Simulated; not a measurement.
# CuF₂: magnetic order against temperature

CuF₂ (space group P2₁/c, No. 14), a = 3.320 Å, b = 4.540 Å, c = 5.343 Å and β = 121.4°. Classical Heisenberg spins (576 of them), simulated by Monte Carlo with exchange couplings computed with PBEsol with a Hubbard term (U − J = 6.0 eV on Cu, a chosen value on which the result depends).

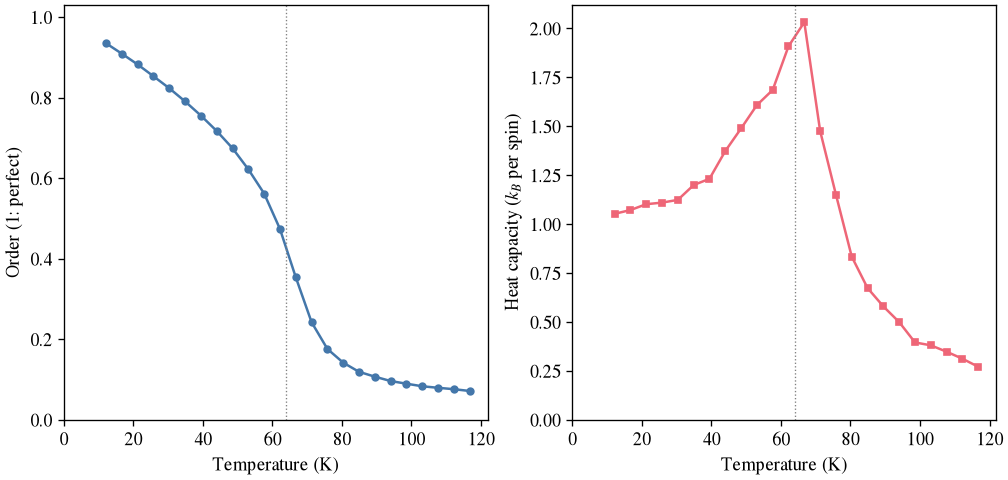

The heat capacity peaks near 64 K, where the antiferromagnetic order breaks down; the grid of temperatures makes this uncertain by some 5 K. Mean-field theory with the same couplings puts the transition at 101 K, about 60 % higher, because it leaves out the fluctuations of neighbouring spins. Couplings and temperature belong to the order that was computed; the real material may order differently. Above the peak a little order remains because the simulated piece of crystal is finite, and the scatter of the points is statistical. Towards low temperature the heat capacity tends to one k_B per spin, not to zero: the spins are classical vectors.

Run time: 19 min on 4 threads of Arm Neoverse V2, shared host (SCF, exchange couplings and bands, from a saved state, PBEsol+U, spin-polarised, CuF2, 12 atoms, k-mesh 4×6×6, cutoff 420 eV). The earlier runs whose files it reads are not counted.
